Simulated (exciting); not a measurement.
# Core excitons at the S K edge of HfS2, part 2 of 2

Aim: the S K absorption edge of HfS2 with the electron–hole interaction treated explicitly, and what each term of the kernel does.

exciting sodium; X-ray absorption, core-level Bethe-Salpeter equation, exchange and statically screened direct term, Tamm-Dancoff, all-electron LAPW+lo LDA.

So far. Step 6 (Exchange alone): Maxima (height): 4.5 eV (0.59), 6.4 eV (0.71), 8.8 eV (0.76), 10.5 eV (0.79) and 16.9 eV (0.49); 4 lower ones aren't listed. The spectrum is that of the independent-particle run within 1 %. Step 7 (Direct term alone): Maxima (height): 1.2 eV (0.74), 3.2 eV (1.00), 5.7 eV (0.77), 8.1 eV (0.76) and 13.6 eV (0.38); 2 lower ones aren't listed. The spectrum is that of the singlet run within 1 %.

### Step 8. Coarser mesh

Changed against the first singlet run: k mesh from 5×5×2 to 3×3×1.

Input file input.xml:

```
<input>
  <title>HfS2</title>
  <structure speciespath="." autormt="false" epslat="1.0e-5">
    <crystal>
      <basevect>6.8779684845 0.0000000000 0.0000000000</basevect>
      <basevect>-3.4389842423 5.9564954340 0.0000000000</basevect>
      <basevect>0.0000000000 0.0000000000 11.4433545968</basevect>
    </crystal>
    <species speciesfile="Hf.xml" rmt="2.300">
      <atom coord="0.0000000000 0.0000000000 0.0000000000"/>
    </species>
    <species speciesfile="S.xml" rmt="2.300">
      <atom coord="0.3333333333 0.6666666667 0.2360479500"/>
      <atom coord="0.6666666667 0.3333333333 0.7639520500"/>
    </species>
  </structure>
  <groundstate do="skip" xctype="LDA_PW" ngridk="5 5 2" rgkmax="7" gmaxvr="14" nempty="8" swidth="0.001" maxscl="100" epsengy="1e-5"/>
  <xs xstype="BSE" ngridk="3 3 1" ngridq="3 3 1" vkloff="0.097 0.273 0.493" rgkmax="7" nempty="34" gqmax="3" lmaxapwwf="5" lmaxemat="2" broad="0.01654" tevout="true">
    <energywindow intv="87.408 89.025" points="439"/>
    <screening screentype="full" nempty="56"/>
    <BSE xas="true" xasspecies="2" xasatom="1" xasedge="K" bsetype="singlet" nstlxas="1 30"/>
    <qpointset>
      <qpoint>0 0 0</qpoint>
    </qpointset>
    <plan>
      <doonly task="xsgeneigvec"/>
      <doonly task="writepmatxs"/>
      <doonly task="scrgeneigvec"/>
      <doonly task="scrwritepmat"/>
      <doonly task="screen"/>
      <doonly task="scrcoulint"/>
      <doonly task="exccoulint"/>
    </plan>
  </xs>
</input>
```

Input file input.xml for the last start (plan only):

```
  <plan>
    <doonly task="bse"/>
  </plan>
```

On the command line:

```sh
$ OMP_NUM_THREADS=1 mpirun -n 2 exciting
$ OMP_NUM_THREADS=2 exciting
```

Numbers of over 12 decimals in the logs are rounded to 6 here.

The program printed:

```text
| EXCITING SODIUM started for task xsgeneigvec ( 301)                          =
One-shot GS runs for BSE calculations
One-shot GS runs for k+qmt/2 grids
Info(xsgeneigvec): Generating eigenvectors for Q-point      1
Info(xsgeneigvec): Generation of eigenvectors finished
| EXCITING SODIUM started for task writepmatxs ( 320)                          =
Info(writepmatxs): Momentum matrix elements finished
| EXCITING SODIUM started for task scrgeneigvec ( 401)                         =
One-shot GS runs for BSE calculations
One-shot GS runs for k+qmt/2 grids
[...]
Info(setup_bse_block): Setting up RR part of hamiltonian
Info(setup_bse_block): Singlet spin state
Info(bse): Diagonalizing RR Hamiltonian (TDA)
Info(bse): Invoking Lapack routine ZHEEVR
       540 eigen solutions found in the interval:
         i1=       1 i2=     540
Info(bse): Writing excition energies and oscillator strengths to text file.
Info(makespectrum_dist): Making spectrum using formula for coupling with time reversed AR basis.
Info(makespectrum_dist): Using formalism for vanishing momentum transfer.
Info(writederived): Writing quantities derived from the macroscopic dielectric function.
Info(bselauncher): Spectrum finished for iqmt=  1
Info(bselauncher): All done for BSE type singlet
```

Wall time 6.6 min (2 MPI ranks of Intel Xeon at 2.50GHz (Skylake/Cascade Lake), shared host).

Wall time by task: xsgeneigvec 13 s, writepmatxs 9.6 s, scrgeneigvec 5.1 s, scrwritepmat 7.1 s, screen 32 s, scrcoulint 35 s, exccoulint 4.8 min, bse 3.6 s.

These settings are cheaper. The spectrum differs from the singlet run by 11 % r.m.s. The first bright state moves from -0.49 to -0.64 eV. A coarse mesh samples few band energies, and it inflates the long-range part of the attraction.

```csv
E (eV),first run,this run
-4.0,0.03,0.03
-3.0,0.04,0.04
-2.0,0.08,0.08
-1.0,0.24,0.25
0.0,0.65,0.63
1.0,0.73,0.72
2.0,0.61,0.65
3.0,0.90,0.90
4.0,0.72,0.69
5.0,0.67,0.76
6.0,0.72,0.61
7.0,0.59,0.61
8.0,0.76,0.77
9.0,0.63,0.64
10.0,0.55,0.52
11.0,0.34,0.46
12.0,0.28,0.29
13.0,0.31,0.29
14.0,0.36,0.23
15.0,0.36,0.44
16.0,0.37,0.33
17.0,0.31,0.35
18.0,0.32,0.40
19.0,0.31,0.34
20.0,0.30,0.33
21.0,0.26,0.24
```

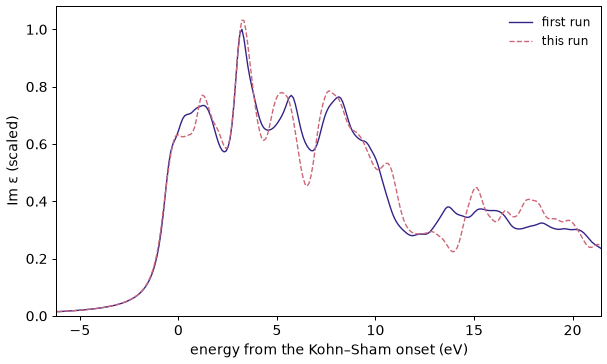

This run beside the first singlet run.

### Step 9. The levels of theory side by side

```
      level  curve passes 0.15 (eV)  highest maximum (eV)  its height
         IP                    -0.1                  10.5        0.79
        RPA                    -0.1                  10.5        0.79
direct only                    -1.3                   3.2        1.00
    singlet                    -1.3                   3.2        1.00
```

| E (eV) | IP | RPA | direct only | singlet |
| --- | --- | --- | --- | --- |
| -4.0 | 0.01 | 0.01 | 0.03 | 0.03 |
| -3.0 | 0.02 | 0.02 | 0.04 | 0.04 |
| -2.0 | 0.03 | 0.03 | 0.08 | 0.08 |
| -1.0 | 0.05 | 0.05 | 0.24 | 0.24 |
| 0.0 | 0.18 | 0.17 | 0.65 | 0.65 |
| 1.0 | 0.35 | 0.35 | 0.73 | 0.73 |
| 2.0 | 0.45 | 0.45 | 0.61 | 0.61 |
| 3.0 | 0.34 | 0.34 | 0.90 | 0.90 |
| 4.0 | 0.47 | 0.47 | 0.72 | 0.72 |
| 5.0 | 0.54 | 0.54 | 0.67 | 0.67 |
| 6.0 | 0.62 | 0.62 | 0.72 | 0.72 |
| 7.0 | 0.64 | 0.64 | 0.59 | 0.59 |
| 8.0 | 0.60 | 0.60 | 0.76 | 0.76 |
| 9.0 | 0.76 | 0.76 | 0.63 | 0.63 |
| 10.0 | 0.74 | 0.74 | 0.55 | 0.55 |
| 11.0 | 0.69 | 0.69 | 0.34 | 0.34 |
| 12.0 | 0.41 | 0.41 | 0.28 | 0.28 |
| 13.0 | 0.35 | 0.35 | 0.31 | 0.31 |
| 14.0 | 0.43 | 0.43 | 0.36 | 0.36 |
| 15.0 | 0.41 | 0.41 | 0.36 | 0.36 |
| 16.0 | 0.45 | 0.45 | 0.37 | 0.37 |
| 17.0 | 0.48 | 0.48 | 0.31 | 0.31 |
| 18.0 | 0.43 | 0.43 | 0.31 | 0.32 |
| 19.0 | 0.46 | 0.46 | 0.31 | 0.31 |
| 20.0 | 0.42 | 0.42 | 0.30 | 0.30 |
| 21.0 | 0.45 | 0.45 | 0.26 | 0.26 |

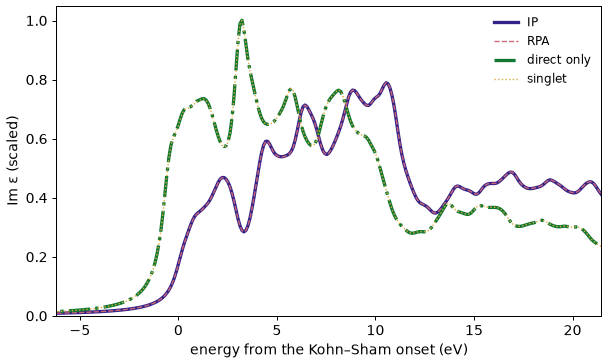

The spectrum at each level.

### Step 10. What came out

```
absorber and edge   : S K, atom 2
surroundings        : nearest neighbours 3 Hf at 2.54 Å (site symmetry 3m)
first bright state  : -0.49 eV from the Kohn–Sham onset, on this mesh
highest maximum     : 3.2 eV
cost of the BSE run : 45 min on 2 MPI ranks of Intel Xeon at 2.50GHz (Skylake/Cascade Lake), shared host; the last task ran on as many threads
```

What this shows: Is a core exciton bound? Undecided on this mesh: the first bright state (over 5 % of the brightest) lies at -0.49 eV from the Kohn–Sham onset. Exchange alone changes the independent-particle spectrum by 0.1 % r.m.s. Leaving exchange out of the full kernel changes the spectrum by 0.1 % r.m.s. With 50 k points the binding energies are rough, and fine structure above the first lines is partly noise of the mesh. The kernel cutoff is low for a compact core orbital, so the effect of exchange is a lower bound. The zero comes from the unshifted 5×5×2 ground-state mesh; it is exact only where the band minimum lies on that mesh. The Kohn–Sham onset, 2391 eV, is no photon energy (tabulated edge of the element: 2472 eV): the scale needs a rigid shift. No quasiparticle correction widens the gap or stretches the bands. Vibrations and energy-dependent lifetimes are left out. The structure is a Materials Project entry, computed there, and may be a hypothetical form.

[Banner, clock and machine lines of the logs are left out without a mark of their own.]

[Logs are printed without paths, hosts, clocks, repeated set-up lines and the standing remarks that a program may print on its own settings, such as how far it seeks lower states.]

[Hosts, paths, dates, database ids (printed as entryN), source tags and the programs' standing remarks are cut or masked in the printed files.]
